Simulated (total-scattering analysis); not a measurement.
# Heating wurtzite CdTe: energy and volume

432 atoms of wurtzite CdTe were heated step by step at zero pressure. The method: classical molecular dynamics, Stillinger-Weber II-VI potential (Zhou et al., Phys. Rev. B 88, 085309 (2013)). Each point is an average over 5.2 ps; the energy holds the mean potential energy and 3/2 kT of motion. The run at 2070 K is left out, neither a sound crystal nor a full liquid.

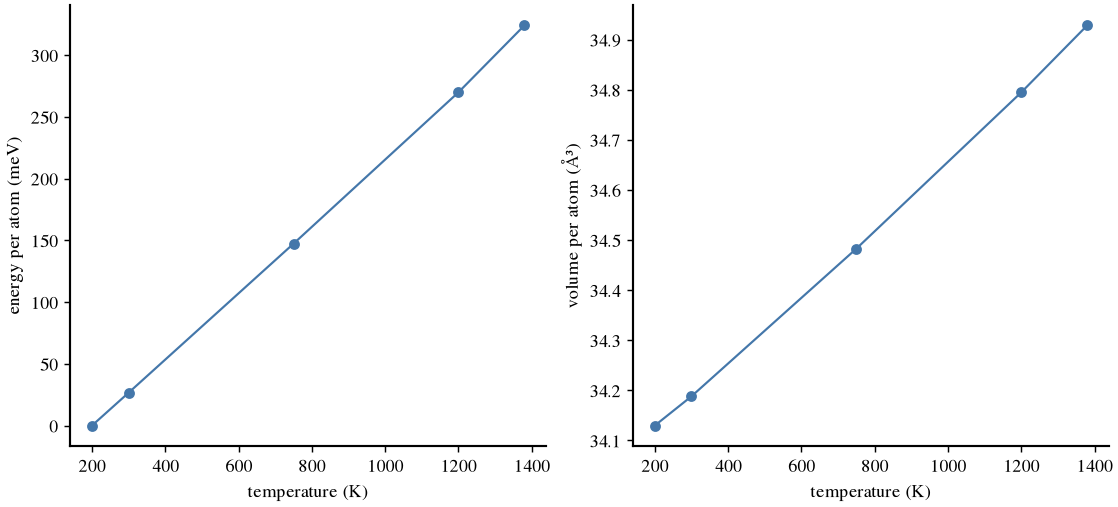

In the crystal the energy rises in a nearly straight line. Up to 750 K its slope is 3.11 k per atom (k is Boltzmann's constant). Classical mechanics gives 3 k for atoms on harmonic springs, half in motion and half in the springs: the rule of Dulong and Petit. Quantum effects, which this run leaves out, would lower it at low temperature. The volume per atom grows with it. A straight line up to 750 K means a linear expansion coefficient of 6.3 × 10⁻⁶ per K (a third of the relative slope of the volume). That is this potential's value, not a measured one. None of the runs shown melted in its few picoseconds. A small perfect crystal without a surface can be heated well beyond its melting point before it melts.

| T (K) | state | energy from the first point (meV/atom) | volume (Å³/atom) |
| --- | --- | --- | --- |
| 200 | crystal | 0.0 | 34.130 |
| 300 | crystal | 26.6 | 34.188 |
| 750 | crystal | 147.3 | 34.483 |
| 1200 | crystal | 269.9 | 34.795 |
| 1380 | crystal | 324.0 | 34.928 |

Values given without a source come from calculations.

Measured cost: 15 s on 1 thread of AMD EPYC 9R14 (Zen 4), shared host (LAMMPS, dynamics of 29080 steps in all, CdTe, 432 atoms).
